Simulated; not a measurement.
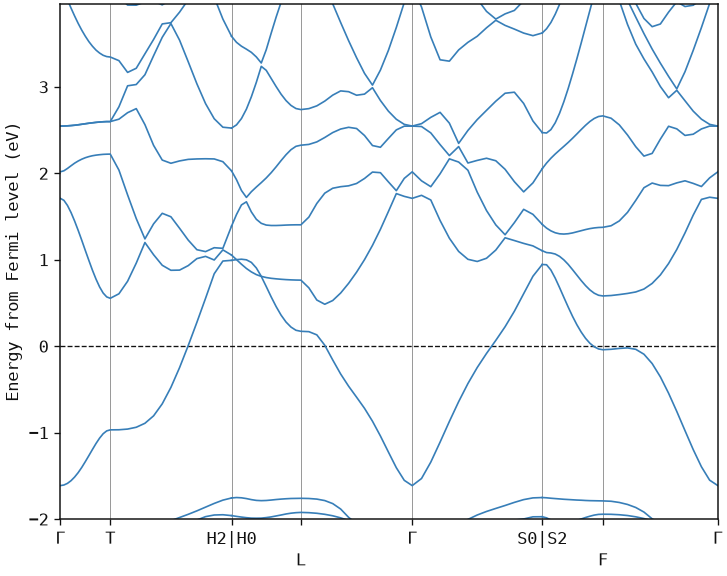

Band structure. Energies are counted from the Fermi level.

**Which Bravais lattice do the labels of the path belong to?**

A rhombohedral lattice: the path Γ–T–H2|H0–L–Γ–S0|S2–F–Γ runs through the special points of its Brillouin zone.

System: Ba₂N, space group R-3m, 3 atoms in the cell.

```yaml
crystal:
  lattice:
    - [2.00525, 1.15773, 7.65695]
    - [-2.00525, 1.15773, 7.65695]
    - [0.00000, -2.31547, 7.65695]
  atoms:
    - { symbol: Ba, position: [0.26854, 0.26854, 0.26854] }
    - { symbol: Ba, position: [0.73146, 0.73146, 0.73146] }
    - { symbol: N, position: [0.00000, 0.00000, 0.00000] }
```

Level of theory: DFT r2SCAN, scalar-relativistic, plane waves, PAW, no spin polarisation, 12×12×12 k mesh, Gaussian smearing of 0.1 eV.

**Does this material conduct, going by its bands?**

A metal: 1 band crosses the Fermi level along this path.

**Which levels at L lie nearest to the Fermi level?**

At L the nearest levels lie 1.76 eV below and 0.17 eV above the Fermi level.

The electron count is odd and the run has no spin polarisation, so a magnetic state may lie lower.

Run time: the r2SCAN single point behind this (3 atoms in its input) needed 3.1 min on one thread of Arm Neoverse V1, with a peak memory of 1.2 GiB. Launch command: `dft run input.yaml --threads 1 --pin off --max-ram 2560MiB --backend cpu --events-out ev --progress --plain --runs-dir out`. The host was shared with other jobs. The program was a development build.
